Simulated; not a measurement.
## CoO: single-point calculation (part 1 of 2)

- system: CoO (12 atoms in the cell)
- method: DFT PBE+U, scalar-relativistic, plane waves, PAW, Ueff = 3.32 eV on Co d, spin-polarised

The structure derives from a Materials Project entry. It belongs to a series of runs on one base structure; here: the same crystal in its conventional cell.

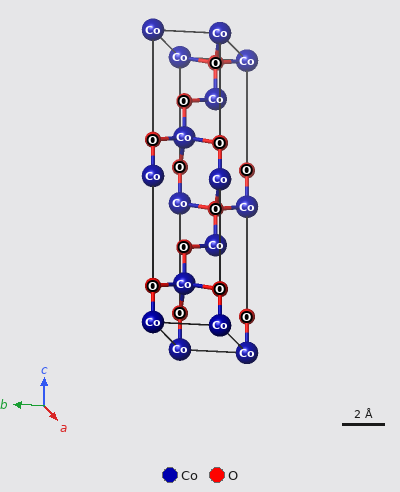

**Figure 1.** The input geometry (ball-and-stick view of the cell of the calculation, seen at an oblique angle).

Results in brief:

```csv
quantity,value
outcome,converged
space group (tolerance 0.01 Å),R3m (160)
electrons treated,138
free energy,−34149.7176 eV
Fermi energy,9.785 eV
gap on the k-point mesh,1.00 eV
net moment of the cell,0.00 μB
integrated absolute moment,16.72 μB
pressure,0.04 GPa
largest force (length of the vector),0.001 eV/Å
hardware,"1 thread of Intel Xeon @ 2.50GHz (Skylake/Cascade Lake), 189 GiB of memory available, shared host"
wall time,7.6 min
peak memory,1.3 GiB
```

Notes:

The electronic state found may not be the lowest one. Notes on the run: the search outside the symmetry group is no proof of a minimum.

Input file:
```yaml
crystal:
  lattice:
    - [3.2732651804, 0.0, 0.0]
    - [-1.6366325902, 2.8347307995, 0.0]
    - [0.0, 0.0, 15.8412842283]
  atoms:
    - { symbol: Co, position: [0.0, 0.0, 0.0005151459], spin: -2.64 }
    - { symbol: Co, position: [0.6666666667, 0.3333333333, 0.3338484792], spin: -2.64 }
    - { symbol: Co, position: [0.3333333333, 0.6666666667, 0.6671818126], spin: -2.64 }
    - { symbol: Co, position: [0.3333333333, 0.6666666667, 0.1671816664], spin: 2.64 }
    - { symbol: Co, position: [0.0, 0.0, 0.5005149997], spin: 2.64 }
    - { symbol: Co, position: [0.6666666667, 0.3333333333, 0.8338483331], spin: 2.64 }
    - { symbol: O, position: [0.3333333333, 0.6666666667, 0.2911519617] }
    - { symbol: O, position: [0.0, 0.0, 0.1244852094] }
    - { symbol: O, position: [0.0, 0.0, 0.624485295] }
    - { symbol: O, position: [0.6666666667, 0.3333333333, 0.4578185427] }
    - { symbol: O, position: [0.6666666667, 0.3333333333, 0.9578186283] }
    - { symbol: O, position: [0.3333333333, 0.6666666667, 0.791151876] }
basis:
  ecutwfc: 420
kpoints:
  mp_grid: { grid: [12, 12, 2] }
hamiltonian:
  xc: pbe
  hubbard: { sites: [{ species: Co, l: d, u_eff: 3.32 }] }
scf:
  occupations: { method: gaussian, width: 0.02 }
output:
  forces: true
  stress: true
  eigenvalues: true
  populations: true
magnetization:
  spin_polarized: true
```

Run as:
```bash
dft run input.yaml --threads 1 --pin off --max-ram 2560MiB --backend cpu --events-out ev --progress --plain --runs-dir out
```

What the program printed:
```
Co: projections on atomic orbitals take those of the free atom [Ne] 3s2 3p6 3d7 4s2, of charge +0.00 (hamiltonian.pseudopotentials.projection_atoms); the dataset's partial waves leave at most 1.4e-6 of an orbital's norm unspanned inside its sphere
O: projections on atomic orbitals take those of the free atom [He] 2s2 2p4, of charge +0.00 (hamiltonian.pseudopotentials.projection_atoms); the dataset's partial waves leave at most 1.9e-8 of an orbital's norm unspanned inside its sphere
Engine: dft, x86_64-unknown-linux-gnu
Pseudopotentials: kind: paw
Pseudopotential: Co, paw, valence charge 17, recommended cutoff 420 eV (normal), Co.paw
Pseudopotential: O, paw, valence charge 6, recommended cutoff 420 eV (normal), O.paw
Functional definition: PBE
  parameter kappa = 0.804
  parameter beta = 0.06672455060314922
  exchange = pbe_x(kappa = kappa, mu = beta*pi^2/3)
  correlation = pbe_c(beta = beta)
Crystal: 12 atoms, lattice volume = 146.989 Å³
Basis set: ecut = 420 eV, 2921 PW (Γ), exchange–correlation on 48×48×216 points (8 copies of the dense FFT grid, shifted against one another)
Bands: 93, of which v1, the nominal top of the filled ones, is band 69 counted from 1 (68 counted from 0)
Symmetry: 18 space group operations
Space group: R3m (ITA 160), of the structure as read, at distance tolerance 5.3e-5 Å
Magnetic group: BNS 160.68 (UNI 1298), of the structure as read, at distance tolerance 5.3e-5 Å
k-points: 38 of 288 (time reversal used)
Non-local potential: Co, projectors of the file, l = 0: 3, l = 1: 2, l = 2: 3, l = 3: 1
Non-local potential: O, projectors of the file, l = 0: 2, l = 1: 2, l = 2: 1
PAW form: soft (Blöchl's): semilocal exchange-correlation on the pseudo side does not see the compensation charge
PAW one-centre angular grid: Co, 590 points (default); XC on 64 Gauss nodes
PAW one-centre angular grid: O, 110 points (default); XC on 64 Gauss nodes
Initial density: superposition of atomic densities (chi_scale 0.1, normalization cell, long waves kept (reshape's long-wave potential 0.00 eV rms))
Starting moments: Σ|m| = 15.84 μB on 6 of 12 sites
Starting magnetic order: antiferromagnet; a translation exchanges its spin sublattices: spin-degenerate at every k-point
Initial wavefunctions: pseudopotential atomic-orbital guess
Functional: x = pbe(κ = 0.804, μ = 0.2195149727645171), c = pbe(β = 0.06672455060314922)
WARN: the translation (0, 0, 0.5) carries every atom to within crystal.symmetry.tolerance of an atom of its element with the starting moment reversed, but both spin channels are solved: site 0 translated lies 1.46e-7 (fractional; 2.32e-6 Å) from site 4 (counted from 0 in this solve's list of atoms, which can differ from the deck's where the deck declares a space group, asks for a supercell or sets defects), and one channel is solved only where every such distance is under 5.68e-14 (fractional). A two-channel solve makes about twice the Hamiltonian applications of a one-channel solve. Where the deck types every atom, coordinates typed digit for digit as the partner's plus the translation, between 0 and 1 (0.2553 and 0.7553), lie under that distance; relaxed ones, or ones converted from Cartesian, may not. crystal.symmetry.spin_inversion_symmetry: false solves both channels without this notice (see the input reference for what else it changes)
SCF iter   1: F=—  HF=-34155.537343 eV  |F-HF|=—  |Δ(HF+E_count)|=         —  Δρ=2.10e-1 (↑2.10e-1 ↓2.10e-1)  dr2=1.65e2  dr2_m=1.26e1  M=0.000 μB ∫|m|=9.257 μB  β_m=0.30  ethr=3.10e-3  ⟨swp⟩=5.4  Hψ=23914  notcnv=0  defer=82
preconditioner: auto → Kerker (q_TF=auto, 2.700 Å⁻¹)  [metal: Δε(μ)=0.007 eV  Ē_g=11.493 eV  σ=0.020 eV  W_gap=0.19  n_scr=54 (ndim 8)  ℏωp=29.1 eV  f_vac=0.000  D(μ)=12.97/eV (n_scr^D=152)]
spin=Collinear: Kerker preconditioning applied to the charge; magnetization (m = ρ↑ − ρ↓) channel mixes plain (no charge-response kernel on spin).
SCF iter   2: F=—  HF=-34142.443699 eV  |F-HF|=—  |Δ(HF+E_count)|=    1.31e1  Δρ=7.69e-2 (↑7.69e-2 ↓7.68e-2)  dr2=9.22e0  dr2_m=3.41e0  M=-0.000 μB ∫|m|=15.992 μB  β_m=1.00  ethr=3.10e-3  ⟨swp⟩=3.1  Hψ=15328  notcnv=0  defer=1302
preconditioner: auto → Resta (q_TF=auto, 2.700 Å⁻¹)  ε∞=7.7  [insulator: Δε(μ)=0.082 eV  Ē_g=11.203 eV  σ=0.020 eV  W_gap=1.00  n_scr=54 (ndim 8)  ℏωp=29.1 eV  f_vac=0.000  D(μ)=0.09/eV (n_scr^D=0)  ε∞_Penn≈7.7]
spin=Collinear: Resta preconditioning applied to the charge; magnetization (m = ρ↑ − ρ↓) channel mixes plain (no charge-response kernel on spin).
SCF iter   3: F=—  HF=-34143.294383 eV  |F-HF|=—  |Δ(HF+E_count)|=   8.51e-1  Δρ=3.65e-2 (↑3.65e-2 ↓3.65e-2)  dr2=3.31e0  dr2_m=7.96e-2  M=0.000 μB ∫|m|=16.157 μB  β_m=1.00  ethr=3.10e-3  ⟨swp⟩=3.4  Hψ=14124  notcnv=0  defer=1198
SCF iter   4: F=—  HF=-34146.795151 eV  |F-HF|=—  |Δ(HF+E_count)|=    3.50e0  Δρ=3.23e-2 (↑3.23e-2 ↓3.23e-2)  dr2=3.71e0  dr2_m=4.65e-2  M=0.000 μB ∫|m|=15.865 μB  β_m=0.30  ethr=2.40e-3  ⟨swp⟩=3.1  Hψ=12184  notcnv=0  defer=1198
Mixer restart at iter 4: flushing history
spin-set hold released at iteration 4 (site moments contracting): the magnetisation degrees of freedom join the quasi-Newton model from the next iteration; the mixer history was flushed
SCF iter   5: F=—  HF=-34147.501311 eV  |F-HF|=—  |Δ(HF+E_count)|=   7.06e-1  Δρ=1.07e-2 (↑1.07e-2 ↓1.07e-2)  dr2=2.47e-1  dr2_m=5.78e-2  M=0.000 μB ∫|m|=16.400 μB  β_m=0.39  ethr=2.40e-3  ⟨swp⟩=2.3  Hψ=10242  notcnv=0  defer=1190
SCF iter   6: F=—  HF=-34148.733716 eV  |F-HF|=—  |Δ(HF+E_count)|=    1.23e0  Δρ=9.34e-3 (↑9.34e-3 ↓9.34e-3)  dr2=1.87e-1  dr2_m=6.86e-2  M=0.000 μB ∫|m|=16.544 μB  β_m=0.44  ethr=1.79e-4  ⟨swp⟩=2.7  Hψ=8882  notcnv=0  defer=1190
SCF iter   7: F=—  HF=-34149.586613 eV  |F-HF|=—  |Δ(HF+E_count)|=   8.53e-1  Δρ=4.84e-3 (↑4.84e-3 ↓4.84e-3)  dr2=4.22e-2  dr2_m=1.54e-2  M=0.000 μB ∫|m|=16.659 μB  β_m=0.61  ethr=1.35e-4  ⟨swp⟩=2.8  Hψ=11604  notcnv=0  defer=1206
SCF iter   8: F=—  HF=-34149.714413 eV  |F-HF|=—  |Δ(HF+E_count)|=   1.28e-1  Δρ=1.50e-3 (↑1.50e-3 ↓1.50e-3)  dr2=4.06e-3  dr2_m=1.20e-3  M=0.000 μB ∫|m|=16.736 μB  β_m=0.78  ethr=3.06e-5  ⟨swp⟩=2.6  Hψ=11880  notcnv=0  defer=1206
SCF iter   9: F=—  HF=-34149.717251 eV  |F-HF|=—  |Δ(HF+E_count)|=   2.84e-3  Δρ=4.01e-4 (↑4.01e-4 ↓4.01e-4)  dr2=6.92e-4  dr2_m=2.10e-5  M=0.000 μB ∫|m|=16.729 μB  β_m=0.89  ethr=2.94e-6  ⟨swp⟩=2.1  Hψ=12142  notcnv=0  defer=1206
SCF iter  10: F=—  HF=-34149.717582 eV  |F-HF|=—  |Δ(HF+E_count)|=   3.31e-4  Δρ=1.38e-4 (↑1.35e-4 ↓1.38e-4)  dr2=6.74e-5  dr2_m=9.88e-6  M=0.000 μB ∫|m|=16.731 μB  β_m=0.94  ethr=5.01e-7  ⟨swp⟩=2.0  Hψ=8504  notcnv=0  defer=1206
SCF iter  11: F=—  HF=-34149.717636 eV  |F-HF|=—  |Δ(HF+E_count)|=   5.44e-5  Δρ=7.09e-5 (↑7.09e-5 ↓7.08e-5)  dr2=1.64e-5  dr2_m=7.86e-7  M=0.000 μB ∫|m|=16.732 μB  β_m=0.97  ethr=4.88e-8  ⟨swp⟩=2.0  Hψ=10731  notcnv=0  defer=1206
SCF iter  12: F=—  HF=-34149.717644 eV  |F-HF|=—  |Δ(HF+E_count)|=   8.05e-6  Δρ=3.81e-5 (↑3.81e-5 ↓2.28e-5)  dr2=2.22e-6  dr2_m=3.50e-7  M=0.000 μB ∫|m|=16.732 μB  β_m=0.96  ethr=1.19e-8  ⟨swp⟩=2.0  Hψ=10245  notcnv=0  defer=1206
SCF iter  13: F=—  HF=-34149.717646 eV  |F-HF|=—  |Δ(HF+E_count)|=   1.23e-6  Δρ=3.93e-5 (↑3.46e-5 ↓3.93e-5)  dr2=4.04e-6  dr2_m=1.44e-7  M=0.000 μB ∫|m|=16.732 μB  β_m=0.75  ethr=1.61e-9  ⟨swp⟩=2.0  Hψ=11070  notcnv=0  defer=1206
SCF iter  14: F=—  HF=-34149.717645 eV  |F-HF|=—  |Δ(HF+E_count)|=   7.96e-7  Δρ=9.83e-6 (↑8.69e-6 ↓9.83e-6)  dr2=1.28e-7  dr2_m=4.94e-8  M=0.000 μB ∫|m|=16.733 μB  β_m=0.87  ethr=1.61e-9  ⟨swp⟩=2.0  Hψ=10992  notcnv=0  defer=1206
SCF iter  15: F=-34149.717645 eV  HF=-34149.717645 eV  |F-HF|=1.13e-8  |Δ(HF+E_count)|=   2.55e-7  Δρ=3.43e-6 (↑3.43e-6 ↓3.32e-6)  dr2=3.42e-8  dr2_m=2.10e-9  M=0.000 μB ∫|m|=16.733 μB  ethr=7.25e-11  ⟨swp⟩=10.6  Hψ=30431  notcnv=0
SCF 1 converged in 15 iterations: F = -34149.717645 eV  dr2 = 3.42e-8
  greatest PAW one-centre occupation: 1.003 electrons in one spin orbital (limit 2), on the Co atom at site 5 (counted from 0), in its partial waves of l = 1
Symmetry: 9 space group operations
k-points: 52 of 288 (time reversal used)
Initial density: read from a saved state, or passed on in memory by an earlier SCF of this step, an earlier step, the calling program or the single point that the run made first
Starting moments: Σ|m| = 15.84 μB on 6 of 12 sites; this step starts from the density that it was given
Initial wavefunctions: those read from a saved state, or passed on in memory by an earlier step or the calling program
the translation (0, 0, 0.5) carries every atom to within crystal.symmetry.tolerance of an atom of its element with the starting moment reversed, but both spin channels are solved: the run starts from a saved state that isn't shown to keep it, or this solve from the single point that its walk made first
iter 1 solved again at ethr=2.48e-11 eV; its pass at ethr=7.25e-7 eV (dr2=3.42e-8 eV) is discarded
```
